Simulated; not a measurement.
Run report: K2CuF4, single-point calculation

K2CuF4 (I4/mmm, 7 atoms in the cell), computed with DFT, PBEsol, PAW, plane waves, scalar-relativistic, spin-polarised.

The structure derives from an entry of the Crystallography Open Database. It belongs to a series of runs on one base structure; here: parallel moments, no spin hold, density mixing alone. Figures and captions count atoms from 1; the log counts them from 0 in places.

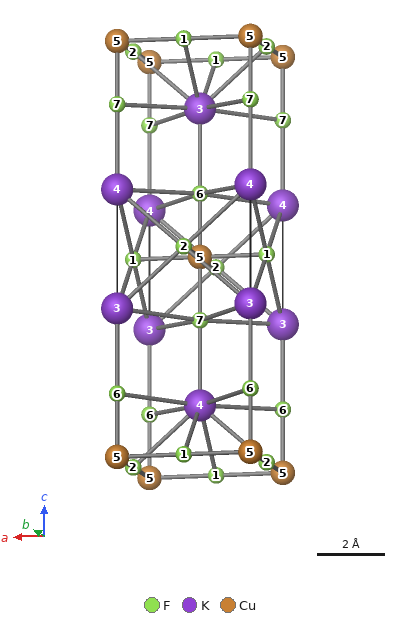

The input geometry (ball-and-stick view of the cell 2 times as large as that of the calculation, set on its symmetry axes, seen at an oblique angle; atoms are numbered from 1 in the order of the input). An atom can appear more than once, as a periodic image.

The input
```yaml
crystal:
  lattice:
    - [-2.0735, 2.0735, 6.365]
    - [2.0735, -2.0735, 6.365]
    - [2.0735, 2.0735, -6.365]
  atoms:
    - { symbol: F, position: [0.0, 0.5, 0.5] }
    - { symbol: F, position: [0.5, 0.0, 0.5] }
    - { symbol: K, position: [0.3569, 0.3569, 0.0] }
    - { symbol: K, position: [0.6431, 0.6431, 0.0] }
    - { symbol: Cu, position: [0.0, 0.0, 0.0], spin: 1.0 }
    - { symbol: F, position: [0.1523, 0.1523, 0.0] }
    - { symbol: F, position: [0.8477, 0.8477, 0.0] }
magnetization:
  spin_polarized: true
hamiltonian:
  xc: pbesol
  pseudopotentials: { kind: paw }
basis:
  ecutwfc: 420
kpoints:
  mp_grid: { grid: [5, 5, 7] }
scf:
  occupations: { method: gaussian, width: 0.1 }
  lower_state_search: "off"
  algorithm: density_mixing
  mixing: { spin_hold: "off" }
output:
  forces: true
  stress: true
```

Hardware: 2 threads of Arm Neoverse V2, 24 GiB of memory available, shared host.

Launch command:
```bash
dft run input.yaml --threads 2 --pin off --max-ram 5120MiB --backend cpu --events-out ev --progress --plain --runs-dir out
```

The program's output
```
Warning: crystal.symmetry: narrowed to the stabiliser of the k-point mesh — unitary ops 16 → 4; excluded 12 operations that carry a point of the 5×5×7 mesh (shift [0, 0, 0]) off the mesh (the run samples exactly the mesh kpoints.mp_grid names, as under crystal.symmetry.detect: false, and its converged state has the mesh's symmetry, not the crystal's; ε∞, the Born charges and the force constants of a linear response (`dielectric:` by the response, `phonons.method: dfpt`) are averaged over those of the crystal's operations that the state keeps within a tolerance, where `mesh_tensors`, `unaveraged_element` or `gamma_mean_max_change_ev_ang2` stands beside them; a row that `dielectric.field_direction` solves alone is averaged likewise, with nothing beside; a Γ-centred mesh of equal divisions is mapped onto itself by every operation and keeps the whole group, as does a half-shifted one under kpoints.further_shifts: images)
basis.fft_grid_basis auto: the FFT boxes are laid along the combinations [[1, 0, 1], [0, 1, 1], [0, 0, 1]] of the cell's own vectors, 4.147, 4.147 and 7.008 Å long. The dense box has 30×30×48 points. Along the cell's own vectors, as sized, it would have 48×48×48, 2.56 times as many. [...]
Engine: dft, aarch64-unknown-linux-gnu
Pseudopotentials: kind: paw
Pseudopotential: F, paw, valence charge 7, recommended cutoff 420 eV (normal), F.paw
Pseudopotential: K, paw, valence charge 9, recommended cutoff 420 eV (normal), K.paw
Pseudopotential: Cu, paw, valence charge 19, recommended cutoff 420 eV (normal), Cu.paw
Functional definition: PBEsol
  exchange = pbesol_x
  correlation = pbesol_c
Crystal: 7 atoms, lattice volume = 109.463 Å³
Basis set: ecut = 420 eV, 2153 PW (Γ), FFT grids on a1+a3, a2+a3, a3, exchange–correlation on 60×60×96 points (8 copies of the dense FFT grid, shifted against one another)
Bands: 40, of which v1, the nominal top of the filled ones, is band 33 counted from 1 (32 counted from 0)
Symmetry: 4 space group operations
k-points: 54 of 175
Non-local potential: F, projectors of the file, l = 0: 2, l = 1: 2, l = 2: 1
Non-local potential: K, projectors of the file, l = 0: 3, l = 1: 2, l = 2: 2
Non-local potential: Cu, projectors of the file, l = 0: 3, l = 1: 2, l = 2: 3, l = 3: 1
PAW form: soft (Blöchl's): semilocal exchange-correlation on the pseudo side does not see the compensation charge
PAW frozen core: F, regenerated for the run's functional, and the local potential with it (the file was generated under x = pbe(κ = 0.804, μ = 0.2195149727645171), c = pbe(β = 0.06672455060314922))
PAW frozen core: K, regenerated for the run's functional, and the local potential with it (the file was generated under x = pbe(κ = 0.804, μ = 0.2195149727645171), c = pbe(β = 0.06672455060314922))
PAW frozen core: Cu, regenerated for the run's functional, and the local potential with it (the file was generated under x = pbe(κ = 0.804, μ = 0.2195149727645171), c = pbe(β = 0.06672455060314922))
PAW one-centre angular grid: F, 110 points (default); XC on 64 Gauss nodes
PAW one-centre angular grid: K, 110 points (default); XC on 64 Gauss nodes
PAW one-centre angular grid: Cu, 590 points (default); XC on 64 Gauss nodes
Initial density: superposition of atomic densities (chi_scale 0.1, normalization cell, long waves kept (reshape's long-wave potential 0.11 eV rms))
Starting moments: Σ|m| = 1 μB on 1 of 7 sites
Initial wavefunctions: pseudopotential atomic-orbital guess
Functional: x = pbesol(κ = 0.804, μ = 0.12345679012345678), c = pbesol(β = 0.046)
SCF iter   1: F=—  HF=-12837.713851 eV  |F-HF|=—  |Δ(HF+E_count)|=         —  Δρ=1.42e-1 (↑9.28e-2 ↓1.42e-1)  dr2=4.38e1  dr2_m=1.81e0  M=0.333 μB ∫|m|=0.341 μB  β_m=0.30  ethr=3.10e-3  ⟨swp⟩=8.1  Hψ=19307  notcnv=0
preconditioner: auto → Kerker (q_TF=auto, 2.501 Å⁻¹)  [metal: Δε(μ)=0.008 eV  Ē_g=13.870 eV  σ=0.100 eV  W_gap=0.04  n_scr=32 (ndim 8)  ℏωp=25.8 eV  f_vac=0.081  D(μ)=3.76/eV (n_scr^D=32)]
spin=Collinear: Kerker preconditioning applied to the charge; magnetization (m = ρ↑ − ρ↓) channel mixes plain (no charge-response kernel on spin).
SCF iter   2: F=—  HF=-12828.935387 eV  |F-HF|=—  |Δ(HF+E_count)|=    8.78e0  Δρ=3.55e-2 (↑2.77e-2 ↓3.55e-2)  dr2=5.16e0  dr2_m=1.15e-1  M=0.745 μB ∫|m|=0.755 μB  β_m=0.33  ethr=3.10e-3  ⟨swp⟩=3.5  Hψ=10719  notcnv=0  defer=263
SCF iter   3: F=—  HF=-12827.879281 eV  |F-HF|=—  |Δ(HF+E_count)|=    1.06e0  Δρ=1.85e-2 (↑1.54e-2 ↓1.85e-2)  dr2=2.00e0  dr2_m=3.32e-2  M=0.887 μB ∫|m|=0.902 μB  β_m=0.46  ethr=3.10e-3  ⟨swp⟩=2.6  Hψ=7572  notcnv=0  defer=258
SCF iter   4: F=—  HF=-12827.563177 eV  |F-HF|=—  |Δ(HF+E_count)|=   3.16e-1  Δρ=1.72e-2 (↑8.71e-3 ↓1.72e-2)  dr2=8.47e-1  dr2_m=5.80e-2  M=0.993 μB ∫|m|=1.028 μB  β_m=0.64  ethr=3.08e-3  ⟨swp⟩=3.0  Hψ=7945  notcnv=0  defer=249
SCF iter   5: F=—  HF=-12827.357841 eV  |F-HF|=—  |Δ(HF+E_count)|=   2.05e-1  Δρ=5.35e-3 (↑5.23e-3 ↓5.35e-3)  dr2=1.90e-1  dr2_m=9.70e-4  M=1.000 μB ∫|m|=1.052 μB  β_m=0.71  ethr=1.30e-3  ⟨swp⟩=3.8  Hψ=8603  notcnv=0  defer=242
SCF iter   6: F=—  HF=-12827.325374 eV  |F-HF|=—  |Δ(HF+E_count)|=   3.25e-2  Δρ=3.58e-3 (↑2.10e-3 ↓3.58e-3)  dr2=4.76e-2  dr2_m=2.32e-3  M=1.000 μB ∫|m|=1.050 μB  β_m=0.85  ethr=2.93e-4  ⟨swp⟩=2.5  Hψ=6452  notcnv=0  defer=242
SCF iter   7: F=—  HF=-12827.324751 eV  |F-HF|=—  |Δ(HF+E_count)|=   6.23e-4  Δρ=2.73e-3 (↑1.58e-3 ↓2.73e-3)  dr2=1.72e-2  dr2_m=1.57e-3  M=1.000 μB ∫|m|=1.054 μB  β_m=0.87  ethr=7.32e-5  ⟨swp⟩=2.1  Hψ=7486  notcnv=0  defer=247
SCF iter   8: F=—  HF=-12827.321952 eV  |F-HF|=—  |Δ(HF+E_count)|=   2.80e-3  Δρ=1.46e-3 (↑9.27e-4 ↓1.46e-3)  dr2=4.18e-3  dr2_m=3.84e-4  M=1.000 μB ∫|m|=1.056 μB  β_m=0.76  ethr=2.64e-5  ⟨swp⟩=2.1  Hψ=6951  notcnv=0  defer=247
SCF iter   9: F=—  HF=-12827.320943 eV  |F-HF|=—  |Δ(HF+E_count)|=   1.01e-3  Δρ=3.99e-4 (↑3.99e-4 ↓3.17e-4)  dr2=1.37e-3  dr2_m=4.57e-5  M=1.000 μB ∫|m|=1.056 μB  β_m=0.88  ethr=6.42e-6  ⟨swp⟩=2.0  Hψ=5918  notcnv=0  defer=247
SCF iter  10: F=—  HF=-12827.320963 eV  |F-HF|=—  |Δ(HF+E_count)|=   1.94e-5  Δρ=3.32e-4 (↑1.85e-4 ↓3.32e-4)  dr2=5.57e-4  dr2_m=1.24e-5  M=1.000 μB ∫|m|=1.055 μB  β_m=0.92  ethr=2.10e-6  ⟨swp⟩=2.4  Hψ=6004  notcnv=0  defer=247
SCF iter  11: F=—  HF=-12827.321018 eV  |F-HF|=—  |Δ(HF+E_count)|=   5.51e-5  Δρ=2.93e-4 (↑2.43e-4 ↓2.93e-4)  dr2=2.65e-4  dr2_m=6.26e-6  M=1.000 μB ∫|m|=1.054 μB  β_m=0.85  ethr=8.56e-7  ⟨swp⟩=2.0  Hψ=6012  notcnv=0  defer=247
SCF iter  12: F=—  HF=-12827.321060 eV  |F-HF|=—  |Δ(HF+E_count)|=   4.18e-5  Δρ=1.60e-4 (↑7.18e-5 ↓1.60e-4)  dr2=6.92e-5  dr2_m=2.62e-6  M=1.000 μB ∫|m|=1.055 μB  β_m=0.80  ethr=4.08e-7  ⟨swp⟩=2.0  Hψ=7653  notcnv=0  defer=247
SCF iter  13: F=—  HF=-12827.320982 eV  |F-HF|=—  |Δ(HF+E_count)|=   7.78e-5  Δρ=3.92e-5 (↑3.92e-5 ↓3.61e-5)  dr2=6.82e-6  dr2_m=1.81e-7  M=1.000 μB ∫|m|=1.055 μB  β_m=0.82  ethr=1.07e-7  ⟨swp⟩=2.0  Hψ=7913  notcnv=0  defer=247
SCF iter  14: F=—  HF=-12827.320988 eV  |F-HF|=—  |Δ(HF+E_count)|=   5.79e-6  Δρ=1.62e-5 (↑1.27e-5 ↓1.62e-5)  dr2=1.23e-6  dr2_m=1.70e-8  M=1.000 μB ∫|m|=1.055 μB  β_m=0.91  ethr=1.05e-8  ⟨swp⟩=2.0  Hψ=6444  notcnv=0  defer=247
SCF iter  15: F=—  HF=-12827.320989 eV  |F-HF|=—  |Δ(HF+E_count)|=   1.78e-6  Δρ=6.29e-6 (↑5.08e-6 ↓6.29e-6)  dr2=1.23e-7  dr2_m=4.33e-9  M=1.000 μB ∫|m|=1.055 μB  β_m=0.88  ethr=1.90e-9  ⟨swp⟩=2.0  Hψ=6502  notcnv=0  defer=247
SCF iter  16: F=-12827.320990 eV  HF=-12827.320989 eV  |F-HF|=4.23e-8  |Δ(HF+E_count)|=   4.72e-8  Δρ=2.49e-6 (↑1.86e-6 ↓2.49e-6)  dr2=2.28e-8  dr2_m=5.29e-10  M=1.000 μB ∫|m|=1.055 μB  ethr=1.54e-10  ⟨swp⟩=3.7  Hψ=11883  notcnv=0
SCF 1 converged in 16 iterations: F = -12827.320990 eV  dr2 = 2.28e-8
  greatest PAW one-centre occupation: 1.000 electrons in one spin orbital (limit 2), on the Cu atom at site 4 (counted from 0), in its partial waves of l = 0
```

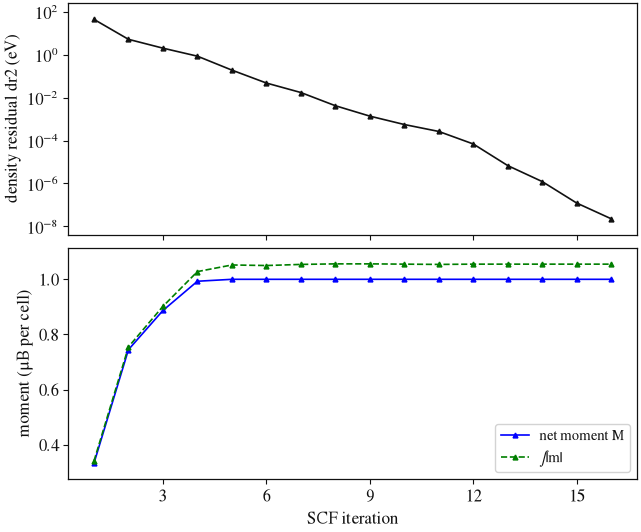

Convergence of the self-consistent field: density residual dr2 and magnetic moment against the SCF iteration. The residual falls at every step. The net moment goes from 0.3 to 1.0 μB per cell.

```
SCF converged after 16 iterations
Magnetization: 1.0000 μB (33.0000 up, 32.0000 down)
Absolute magnetization: 1.0524 μB (∫|ρ↑−ρ↓|, with the PAW one-centre terms)
Spin contamination: 0.0010 ħ² per cell (⟨S²⟩ above its minimum at these occupations)
Per-site moments (μB) at R_I (Å): [(0.07731793206801328, 0.85531875), (0.07731793206801311, 0.85531875), (0.00046532911868443056, 1.0743801750000002), (0.0004653291186844002, 1.0743801749999997), (0.7150610794842992, 0.7997463375), (0.0624166782731288, 0.7997463375), (0.062416678273128905, 0.7997463375000001)]
Free energy (F): -12827.320990 eV
Harris-Foulkes:  -12827.320989 eV  (|F-HF|=4.23e-8)
Internal energy: -12827.315676 eV  (E = F + TS)
E sigma→0 (E₀):  -12827.318333 eV
Entropy (-TS):   -0.005314 eV (-0.759 meV/atom)
Fermi energy:    4.962936 eV
--- Per-component energies (eV) ---
  E_band       = -867.120525
  E_kinetic    = 1626.921183
  E_local      = -10415.180399  (includes V_loc(G=0)·N_el)
  E_nonlocal   = 716.870907
  E_hartree    = 4410.201948
  E_xc         = -669.308250
  E_vxc        = -846.759657  (∫ρ·V_xc dr)
  E_paw        = -3923.658777  (= ΣΔE_a)
  E_vpaw       = -769.379125  (= ΣTr[D̂ρ^β])
  E_aug_tail   = 0.008496  (compensation charges beyond the density's cutoff)
  E_ewald      = -4573.762526
  E_core_change = 0.591743  (= ΣΔE_core)
  E_smearing   = -0.005314  (= −TS)
  E_closure    = -0.000000  (closes the sum)
  Σ components = -12827.320990   (vs F -12827.320990, Δ=0.00e0)
--- Forces (eV/Å), atoms counted from 1 ---
  atom   1  F      0.00000000    -0.00000000     0.00000000
  atom   2  F     -0.00000000     0.00000000     0.00000000
  atom   3  K     -0.00002600    -0.00002600     0.13161446
  atom   4  K      0.00002600     0.00002600    -0.13161446
  atom   5  Cu     0.00000000     0.00000000     0.00000000
  atom   6  F      0.00001898     0.00001898     0.02893448
  atom   7  F     -0.00001898    -0.00001898    -0.02893448
  max |Σ_I F_I| component: 0.00e0 eV/Å
--- Stress (GPa, compression-positive) ---
       -1.964468       0.000766       0.000083
        0.000766      -1.964468       0.000083
        0.000083       0.000083      -0.743992
  P = ⅓ Tr σ = -1.5576 GPa (-15.576 kbar)
```

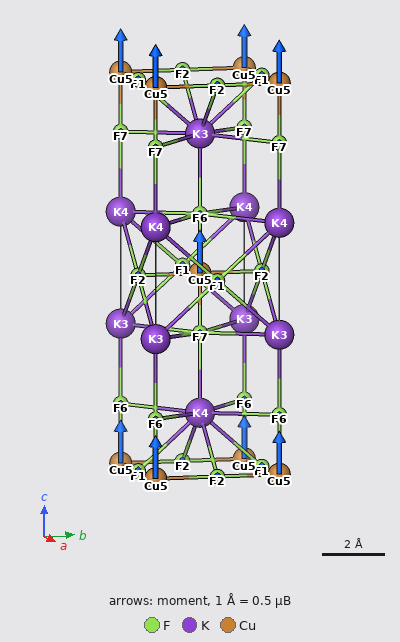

Magnetic moments of the sites as blue arrows (ball-and-stick view of the cell 2 times as large as that of the calculation, set on its symmetry axes, seen slightly off an axis; atoms are numbered from 1 in the order of the input); small moments hardly show. The run is collinear, so the axis drawn is arbitrary. Site moments: Cu5 (0.72 μB); F1, F2 (0.08 μB); F6, F7 (0.06 μB). They are counted near the atoms and needn't add up to the moment of the cell.

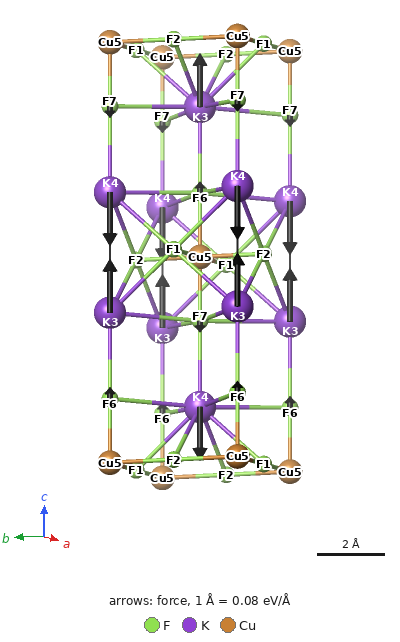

Forces on the atoms as black arrows (ball-and-stick view of the cell 2 times as large as that of the calculation, set on its symmetry axes, seen at an oblique angle; atoms are numbered from 1 in the order of the input). The largest act on K3, K4 (0.13 eV/Å). The geometry is not a stationary point of this energy.

Results in brief

| quantity | value |
| --- | --- |
| outcome | converged |
| space group (tolerance 0.01 Å) | I4/mmm (139) |
| electrons treated | 65 |
| free energy | −12827.3210 eV |
| Fermi energy | 4.963 eV |
| net moment of the cell | 1.00 μB |
| integrated absolute moment | 1.05 μB |
| pressure | −1.56 GPa |
| largest force (length of the vector) | 0.132 eV/Å |
| wall time | 21 s (CPU time 41 s) |
| peak memory | 0.6 GiB |

Notes

Warnings of the run: the k-point mesh lowers the symmetry that the run can use.
